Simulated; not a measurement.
# SiPHO (singlet): PBE, r2SCAN, PBE0, B3LYP, wB97X-V, wB97M-V, B2PLYP, RKS PBE0 over vertical spin and charge gaps and displaced geometries, cc-pVDZ

Aim: run SiPHO (singlet) with these functionals over vertical spin and charge gaps and displaced geometries, and hold them against the top wave-function level at the same points.

Program: an electronic-structure code, Gaussian basis. Level of theory: cc-pVDZ, all electrons in the functionals, frozen cores in the correlation of double hybrids and RPA. These are calculated values, not measurements.

To be run: PBE, r2SCAN, PBE0, B3LYP, wB97X-V, wB97M-V, B2PLYP, RKS PBE0, at charge 0, singlet; charge 1, doublet; displaced geometry v1; displaced geometry v2 (not every functional at every point).

13 further runs of the same task are left out: 5 that didn't finish, 8 set aside as unsound or not needed.

### 1 The system

The geometry is a PBE0/def2-TZVP stationary point (not a proven minimum).

4 atoms, charge 0, spin multiplicity 1.

Atoms are counted from 1 here; the program's logs count them from 0.

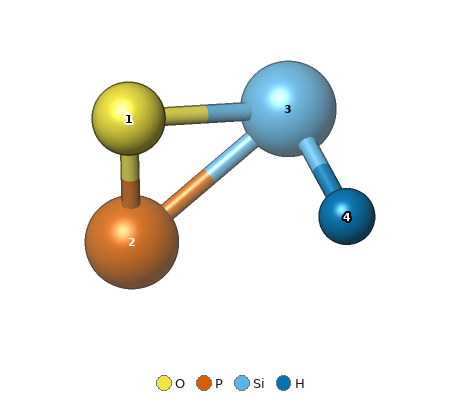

The structure; colours as in the key; atoms are numbered from 1 in the order of the file.

Geometry (Å):

```mol
HOPSi
  3D, bonds by distance, orders not assigned

  4  4  0  0  0  0  0  0  0  0999 V2000
    0.0803    1.0413    0.3332 O   0  0
   -0.0135   -0.3971    0.9477 P   0  0
   -0.0800   -0.1317   -1.1987 Si  0  0
    1.3689   -0.6569   -1.0097 H   0  0
  1  2  8  0
  1  3  8  0
  2  3  8  0
  3  4  8  0
M  END
```

No dispersion term is added; wB97X-V, wB97M-V hold VV10 nonlocal correlation. B3LYP takes the VWN-RPA correlation.

The geometry shown and the zero of energy belong to the point charge 0, singlet. The yardstick, UCCSD(T), and other wave-function levels (R restricted, U unrestricted, valence and pair active spaces) come from earlier runs.

### 2 PBE, charge 0, singlet

Contents of in.yaml:

```yaml
crystal:
  periodic: [false, false, false]
  atoms:
    - {symbol: O, position_ang: [0.080329, 1.041330, 0.333186]}
    - {symbol: P, position_ang: [-0.013472, -0.397140, 0.947657]}
    - {symbol: Si, position_ang: [-0.080031, -0.131656, -1.198682]}
    - {symbol: H, position_ang: [1.368899, -0.656918, -1.009689]}
basis:
  gaussian: {orbitals: cc-pVDZ}
magnetization: {spin_polarized: true, initial_magnetization: 0}
hamiltonian: {xc: {name: PBE}}
output: {orbitals: {seedname: orbitals}}
```

On the command line:

```bash
$ dft run in.yaml --threads 1 --pin off --events-out ev --progress --plain --max-ram 2393MiB
```

The log of the run, cut to the lines that bear on the results:

```text
Functional definition: PBE
  name "PBE"
  cite "Perdew, Burke & Ernzerhof, Phys. Rev. Lett. 77, 3865 (1996) doi:10.1103/PhysRevLett.77.3865"
  parent pbe
[...]
693 factors; their error is unknown
[...]
mean field -19217.45289498 eV, -706.2283678331 hartree, gradient 3.8e-5 eV, S^2 0.000000; 4 other end points of the search recorded, 0 dependent functions left out
reference -19217.45292257 eV, -706.2283688469 hartree; 19, 19 occupied and 36, 36 virtual orbitals, 693 factors
Total energy: -19217.45292257 eV, -706.2283688469 hartree
```

It took 2.5 s on 1 thread of Arm Neoverse V2, shared host.

From the report: ⟨S²⟩ of the determinant 0.000 (pure singlet: 0.00).

### 3 PBE, charge 1, doublet

in.yaml: that of step 2 with these lines changed.

```diff
@@ -9,3 +9,4 @@
   gaussian: {orbitals: cc-pVDZ}
-magnetization: {spin_polarized: true, initial_magnetization: 0}
+total_charge: 1
+magnetization: {spin_polarized: true, initial_magnetization: 1}
 hamiltonian: {xc: {name: PBE}}
```

The command is unchanged.

The log of the run, cut to the lines that bear on the results:

```text
Functional definition: PBE
  name "PBE"
  cite "Perdew, Burke & Ernzerhof, Phys. Rev. Lett. 77, 3865 (1996) doi:10.1103/PhysRevLett.77.3865"
  parent pbe
[...]
693 factors; their error is unknown
[...]
mean field -19208.45307461 eV, -705.8976305349 hartree, gradient 2.9e-6 eV, S^2 0.756774; 8 other end points of the search recorded, 0 dependent functions left out
reference -19208.45310127 eV, -705.8976315145 hartree; 19, 18 occupied and 36, 37 virtual orbitals, 693 factors
Total energy: -19208.45310127 eV, -705.8976315145 hartree
```

Run time: 7.5 s. Hardware: 1 thread of Arm Neoverse V2, shared host.

From the report: ⟨S²⟩ of the determinant 0.757 (pure doublet: 0.75).

From charge 0, singlet: +868.4 kJ/mol.

### 4 PBE, displaced geometry v1

Contents of in.yaml:

```yaml
crystal:
  periodic: [false, false, false]
  atoms:
    - {symbol: O, position_ang: [0.064004, 1.032225, 0.357897]}
    - {symbol: P, position_ang: [-0.030630, -0.422387, 0.961215]}
    - {symbol: Si, position_ang: [-0.049225, -0.097593, -1.227737]}
    - {symbol: H, position_ang: [1.296928, -0.685669, -1.008942]}
basis:
  gaussian: {orbitals: cc-pVDZ}
magnetization: {spin_polarized: true, initial_magnetization: 0}
hamiltonian: {xc: {name: PBE}}
output: {orbitals: {seedname: orbitals}}
```

Launched as before.

The log of the run, cut to the lines that bear on the results:

```text
Functional definition: PBE
  name "PBE"
  cite "Perdew, Burke & Ernzerhof, Phys. Rev. Lett. 77, 3865 (1996) doi:10.1103/PhysRevLett.77.3865"
  parent pbe
[...]
693 factors; their error is unknown
[...]
mean field -19217.43127436 eV, -706.2275732898 hartree, gradient 2.5e-5 eV, S^2 0.000000; 4 other end points of the search recorded, 0 dependent functions left out
reference -19217.43130208 eV, -706.2275743085 hartree; 19, 19 occupied and 36, 36 virtual orbitals, 693 factors
Total energy: -19217.43130208 eV, -706.2275743085 hartree
```

Run time: 2.4 s. Hardware: 1 thread of Arm Neoverse V2, shared host.

From the report: ⟨S²⟩ of the determinant 0.000 (pure singlet: 0.00).

From charge 0, singlet: +2.1 kJ/mol.

### 5 PBE, displaced geometry v2

Contents of in.yaml:

```yaml
crystal:
  periodic: [false, false, false]
  atoms:
    - {symbol: O, position_ang: [0.180118, 1.047851, 0.326918]}
    - {symbol: P, position_ang: [-0.078557, -0.382245, 0.952983]}
    - {symbol: Si, position_ang: [-0.068496, -0.149185, -1.201536]}
    - {symbol: H, position_ang: [1.463543, -0.729716, -0.994329]}
basis:
  gaussian: {orbitals: cc-pVDZ}
magnetization: {spin_polarized: true, initial_magnetization: 0}
hamiltonian: {xc: {name: PBE}}
output: {orbitals: {seedname: orbitals}}
```

Launched as before.

The log of the run, cut to the lines that bear on the results:

```text
Functional definition: PBE
  name "PBE"
  cite "Perdew, Burke & Ernzerhof, Phys. Rev. Lett. 77, 3865 (1996) doi:10.1103/PhysRevLett.77.3865"
  parent pbe
[...]
693 factors; their error is unknown
[...]
mean field -19217.46909660 eV, -706.2289632318 hartree, gradient 2.0e-5 eV, S^2 0.000000; 3 other end points of the search recorded, 0 dependent functions left out
reference -19217.46912439 eV, -706.2289642531 hartree; 19, 19 occupied and 36, 36 virtual orbitals, 693 factors
Total energy: -19217.46912439 eV, -706.2289642531 hartree
```

Run time: 2.3 s. Hardware: 1 thread of Arm Neoverse V2, shared host.

From the report: ⟨S²⟩ of the determinant 0.000 (pure singlet: 0.00).

From charge 0, singlet: -1.6 kJ/mol.

### 6 r2SCAN, charge 0, singlet

Contents of in.yaml:

```yaml
crystal:
  periodic: [false, false, false]
  atoms:
    - {symbol: O, position_ang: [0.080329, 1.041330, 0.333186]}
    - {symbol: P, position_ang: [-0.013472, -0.397140, 0.947657]}
    - {symbol: Si, position_ang: [-0.080031, -0.131656, -1.198682]}
    - {symbol: H, position_ang: [1.368899, -0.656918, -1.009689]}
basis:
  gaussian: {orbitals: cc-pVDZ}
magnetization: {spin_polarized: true, initial_magnetization: 0}
hamiltonian: {xc: {name: r2SCAN}}
```

Same command.

The log of the run, cut to the lines that bear on the results:

```text
Functional definition: r2SCAN
  name "r2SCAN"
  cite "Furness, Kaplan, Ning, Perdew & Sun, J. Phys. Chem. Lett. 11, 8208 (2020) doi:10.1021/acs.jpclett.0c02405"
  cite "Furness, Kaplan, Ning, Perdew & Sun, J. Phys. Chem. Lett. 11, 9248 (2020) doi:10.1021/acs.jpclett.0c03077"
  parent r2scan
[...]
693 factors; their error is unknown
[...]
mean field -19225.17499454 eV, -706.5121497576 hartree, gradient 2.5e-6 eV, S^2 0.000000; 4 other end points of the search recorded, 0 dependent functions left out
reference -19225.17500305 eV, -706.5121500704 hartree; 19, 19 occupied and 36, 36 virtual orbitals, 693 factors
Total energy: -19225.17500305 eV, -706.5121500704 hartree
```

Wall time 6.5 s (1 thread of Arm Neoverse V2, shared host).

From the report: ⟨S²⟩ of the determinant 0.000 (pure singlet: 0.00).

### 7 r2SCAN, charge 1, doublet

in.yaml: that of step 6 with these lines changed.

```diff
@@ -9,3 +9,4 @@
   gaussian: {orbitals: cc-pVDZ}
-magnetization: {spin_polarized: true, initial_magnetization: 0}
+total_charge: 1
+magnetization: {spin_polarized: true, initial_magnetization: 1}
 hamiltonian: {xc: {name: r2SCAN}}
```

The command is unchanged.

The log of the run, cut to the lines that bear on the results:

```text
Functional definition: r2SCAN
  name "r2SCAN"
  cite "Furness, Kaplan, Ning, Perdew & Sun, J. Phys. Chem. Lett. 11, 8208 (2020) doi:10.1021/acs.jpclett.0c02405"
  cite "Furness, Kaplan, Ning, Perdew & Sun, J. Phys. Chem. Lett. 11, 9248 (2020) doi:10.1021/acs.jpclett.0c03077"
  parent r2scan
[...]
693 factors; their error is unknown
[...]
mean field -19216.10207009 eV, -706.1787259341 hartree, gradient 9.3e-6 eV, S^2 0.813789; 8 other end points of the search recorded, 0 dependent functions left out
reference -19216.10207913 eV, -706.1787262664 hartree; 19, 18 occupied and 36, 37 virtual orbitals, 693 factors
Total energy: -19216.10207913 eV, -706.1787262664 hartree
```

It took 20 s on 1 thread of Arm Neoverse V2, shared host.

From the report: ⟨S²⟩ of the determinant 0.814 (pure doublet: 0.75).

From charge 0, singlet: +875.4 kJ/mol.

### 8 r2SCAN, displaced geometry v1

Contents of in.yaml:

```yaml
crystal:
  periodic: [false, false, false]
  atoms:
    - {symbol: O, position_ang: [0.064004, 1.032225, 0.357897]}
    - {symbol: P, position_ang: [-0.030630, -0.422387, 0.961215]}
    - {symbol: Si, position_ang: [-0.049225, -0.097593, -1.227737]}
    - {symbol: H, position_ang: [1.296928, -0.685669, -1.008942]}
basis:
  gaussian: {orbitals: cc-pVDZ}
magnetization: {spin_polarized: true, initial_magnetization: 0}
hamiltonian: {xc: {name: r2SCAN}}
```

Launched as before.

The log of the run, cut to the lines that bear on the results:

```text
Functional definition: r2SCAN
  name "r2SCAN"
  cite "Furness, Kaplan, Ning, Perdew & Sun, J. Phys. Chem. Lett. 11, 8208 (2020) doi:10.1021/acs.jpclett.0c02405"
  cite "Furness, Kaplan, Ning, Perdew & Sun, J. Phys. Chem. Lett. 11, 9248 (2020) doi:10.1021/acs.jpclett.0c03077"
  parent r2scan
[...]
693 factors; their error is unknown
[...]
mean field -19225.14670294 eV, -706.5111100604 hartree, gradient 7.9e-6 eV, S^2 0.000000; 4 other end points of the search recorded, 0 dependent functions left out
reference -19225.14671145 eV, -706.5111103733 hartree; 19, 19 occupied and 36, 36 virtual orbitals, 693 factors
Total energy: -19225.14671145 eV, -706.5111103733 hartree
```

It took 11 s on 1 thread of Arm Neoverse V2, shared host.

From the report: ⟨S²⟩ of the determinant 0.000 (pure singlet: 0.00).

From charge 0, singlet: +2.7 kJ/mol.

### 9 r2SCAN, displaced geometry v2

Contents of in.yaml:

```yaml
crystal:
  periodic: [false, false, false]
  atoms:
    - {symbol: O, position_ang: [0.180118, 1.047851, 0.326918]}
    - {symbol: P, position_ang: [-0.078557, -0.382245, 0.952983]}
    - {symbol: Si, position_ang: [-0.068496, -0.149185, -1.201536]}
    - {symbol: H, position_ang: [1.463543, -0.729716, -0.994329]}
basis:
  gaussian: {orbitals: cc-pVDZ}
magnetization: {spin_polarized: true, initial_magnetization: 0}
hamiltonian: {xc: {name: r2SCAN}}
```

Launched as before.

The log of the run, cut to the lines that bear on the results:

```text
Functional definition: r2SCAN
  name "r2SCAN"
  cite "Furness, Kaplan, Ning, Perdew & Sun, J. Phys. Chem. Lett. 11, 8208 (2020) doi:10.1021/acs.jpclett.0c02405"
  cite "Furness, Kaplan, Ning, Perdew & Sun, J. Phys. Chem. Lett. 11, 9248 (2020) doi:10.1021/acs.jpclett.0c03077"
  parent r2scan
[...]
693 factors; their error is unknown
[...]
mean field -19225.16058479 eV, -706.5116202090 hartree, gradient 1.1e-5 eV, S^2 0.000000; 4 other end points of the search recorded, 0 dependent functions left out
reference -19225.16059334 eV, -706.5116205233 hartree; 19, 19 occupied and 36, 36 virtual orbitals, 693 factors
Total energy: -19225.16059334 eV, -706.5116205233 hartree
```

Wall time 6.5 s (1 thread of Arm Neoverse V2, shared host).

From the report: ⟨S²⟩ of the determinant 0.000 (pure singlet: 0.00).

From charge 0, singlet: +1.4 kJ/mol.

### 10 PBE0, charge 0, singlet

Contents of in.yaml:

```yaml
crystal:
  periodic: [false, false, false]
  atoms:
    - {symbol: O, position_ang: [0.080329, 1.041330, 0.333186]}
    - {symbol: P, position_ang: [-0.013472, -0.397140, 0.947657]}
    - {symbol: Si, position_ang: [-0.080031, -0.131656, -1.198682]}
    - {symbol: H, position_ang: [1.368899, -0.656918, -1.009689]}
basis:
  gaussian: {orbitals: cc-pVDZ}
magnetization: {spin_polarized: true, initial_magnetization: 0}
hamiltonian: {xc: {name: PBE0}}
output: {orbitals: {seedname: orbitals}}
```

Same command.

The log of the run, cut to the lines that bear on the results:

```text
Functional definition: PBE0
  name "PBE0"
  cite "Adamo & Barone, J. Chem. Phys. 110, 6158 (1999) doi:10.1063/1.478522"
  cite "Perdew, Burke & Ernzerhof, Phys. Rev. Lett. 77, 3865 (1996) doi:10.1103/PhysRevLett.77.3865"
  parent pbe
[...]
546 factors; integrals over basis functions are off by at most 1.1e-3 eV
[...]
mean field -19218.58547853 eV, -706.2699895109 hartree, gradient 1.4e-5 eV, S^2 0.000000; 2 other end points of the search recorded, 0 dependent functions left out
reference -19218.58549922 eV, -706.2699902714 hartree; 19, 19 occupied and 36, 36 virtual orbitals, 546 factors
Total energy: -19218.58549922 eV, -706.2699902714 hartree
```

Wall time 3.5 s (1 thread of Arm Neoverse V2, shared host).

From the report: ⟨S²⟩ of the determinant 0.000 (pure singlet: 0.00).

### 11 PBE0, charge 1, doublet

in.yaml: that of step 10 with these lines changed.

```diff
@@ -9,3 +9,4 @@
   gaussian: {orbitals: cc-pVDZ}
-magnetization: {spin_polarized: true, initial_magnetization: 0}
+total_charge: 1
+magnetization: {spin_polarized: true, initial_magnetization: 1}
 hamiltonian: {xc: {name: PBE0}}
```

The command is unchanged.

The log of the run, cut to the lines that bear on the results:

```text
Functional definition: PBE0
  name "PBE0"
  cite "Adamo & Barone, J. Chem. Phys. 110, 6158 (1999) doi:10.1063/1.478522"
  cite "Perdew, Burke & Ernzerhof, Phys. Rev. Lett. 77, 3865 (1996) doi:10.1103/PhysRevLett.77.3865"
  parent pbe
[...]
546 factors; integrals over basis functions are off by at most 1.1e-3 eV
[...]
mean field -19209.47878624 eV, -705.9353247420 hartree, gradient 7.3e-6 eV, S^2 0.804463; 4 other end points of the search recorded, 0 dependent functions left out
reference -19209.47880686 eV, -705.9353254997 hartree; 19, 18 occupied and 36, 37 virtual orbitals, 546 factors
Total energy: -19209.47880686 eV, -705.9353254997 hartree
```

It took 6.5 s on 1 thread of Arm Neoverse V2, shared host.

From the report: ⟨S²⟩ of the determinant 0.804 (pure doublet: 0.75).

From charge 0, singlet: +878.7 kJ/mol.

### 12 PBE0, displaced geometry v1

Contents of in.yaml:

```yaml
crystal:
  periodic: [false, false, false]
  atoms:
    - {symbol: O, position_ang: [0.064004, 1.032225, 0.357897]}
    - {symbol: P, position_ang: [-0.030630, -0.422387, 0.961215]}
    - {symbol: Si, position_ang: [-0.049225, -0.097593, -1.227737]}
    - {symbol: H, position_ang: [1.296928, -0.685669, -1.008942]}
basis:
  gaussian: {orbitals: cc-pVDZ}
magnetization: {spin_polarized: true, initial_magnetization: 0}
hamiltonian: {xc: {name: PBE0}}
output: {orbitals: {seedname: orbitals}}
```

Same command.

The log of the run, cut to the lines that bear on the results:

```text
Functional definition: PBE0
  name "PBE0"
  cite "Adamo & Barone, J. Chem. Phys. 110, 6158 (1999) doi:10.1063/1.478522"
  cite "Perdew, Burke & Ernzerhof, Phys. Rev. Lett. 77, 3865 (1996) doi:10.1103/PhysRevLett.77.3865"
  parent pbe
[...]
546 factors; integrals over basis functions are off by at most 1.1e-3 eV
[...]
mean field -19218.55071725 eV, -706.2687120575 hartree, gradient 6.9e-6 eV, S^2 0.000000; 2 other end points of the search recorded, 0 dependent functions left out
reference -19218.55073805 eV, -706.2687128218 hartree; 19, 19 occupied and 36, 36 virtual orbitals, 546 factors
Total energy: -19218.55073805 eV, -706.2687128218 hartree
```

It took 3.5 s on 1 thread of Arm Neoverse V2, shared host.

From the report: ⟨S²⟩ of the determinant 0.000 (pure singlet: 0.00).

From charge 0, singlet: +3.4 kJ/mol.

### 13 PBE0, displaced geometry v2

Contents of in.yaml:

```yaml
crystal:
  periodic: [false, false, false]
  atoms:
    - {symbol: O, position_ang: [0.180118, 1.047851, 0.326918]}
    - {symbol: P, position_ang: [-0.078557, -0.382245, 0.952983]}
    - {symbol: Si, position_ang: [-0.068496, -0.149185, -1.201536]}
    - {symbol: H, position_ang: [1.463543, -0.729716, -0.994329]}
basis:
  gaussian: {orbitals: cc-pVDZ}
magnetization: {spin_polarized: true, initial_magnetization: 0}
hamiltonian: {xc: {name: PBE0}}
output: {orbitals: {seedname: orbitals}}
```

Launched as before.

The log of the run, cut to the lines that bear on the results:

```text
Functional definition: PBE0
  name "PBE0"
  cite "Adamo & Barone, J. Chem. Phys. 110, 6158 (1999) doi:10.1063/1.478522"
  cite "Perdew, Burke & Ernzerhof, Phys. Rev. Lett. 77, 3865 (1996) doi:10.1103/PhysRevLett.77.3865"
  parent pbe
[...]
548 factors; integrals over basis functions are off by at most 9.0e-4 eV
[...]
mean field -19218.56173498 eV, -706.2691169517 hartree, gradient 1.7e-5 eV, S^2 0.000000; 2 other end points of the search recorded, 0 dependent functions left out
reference -19218.56175583 eV, -706.2691177176 hartree; 19, 19 occupied and 36, 36 virtual orbitals, 548 factors
Total energy: -19218.56175583 eV, -706.2691177176 hartree
```

It took 3.2 s on 1 thread of Arm Neoverse V2, shared host.

From the report: ⟨S²⟩ of the determinant 0.000 (pure singlet: 0.00).

From charge 0, singlet: +2.3 kJ/mol.

(Continued in part 2 of 3.)
